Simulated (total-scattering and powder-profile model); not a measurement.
# Thermal motion in the pair distribution function of ScCrC₂

ScCrC₂, orthorhombic, space group Pmmn (No. 59); a = 3.246 Å, b = 9.037 Å and c = 5.661 Å (computed by DFT). G(r) was computed for X-rays from the same positions with three strengths of thermal motion, and cut at Q = 18 Å⁻¹.

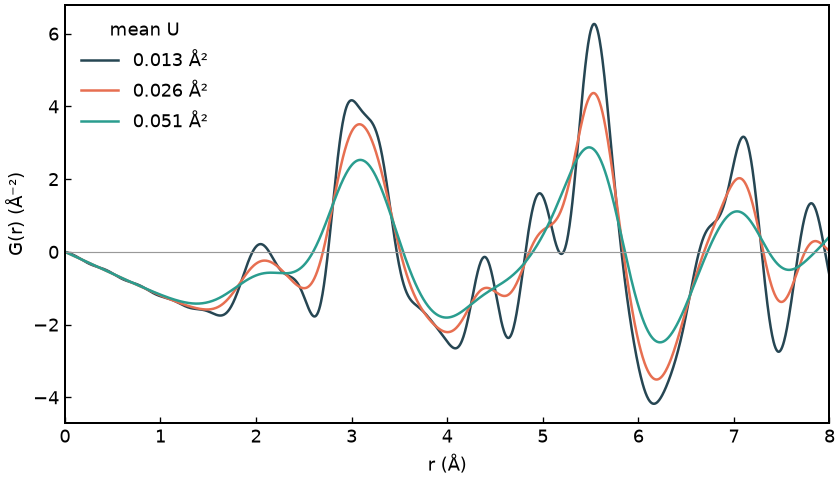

The highest peak shown, at 5.54 Å, sinks from 6.3 to 2.9 Å⁻² as the mean square displacement of the atoms (along one direction) goes from 0.013 to 0.051 Å². A pair's distance spreads by the displacements of both atoms, so its peak has the variance Uᵢ + Uⱼ; the number of pairs, and with it the area, stays. In this model the atoms move independently. Real neighbours move partly together, which keeps the first peaks sharper. Whether ScCrC₂ takes this structure at room conditions isn't tested here.
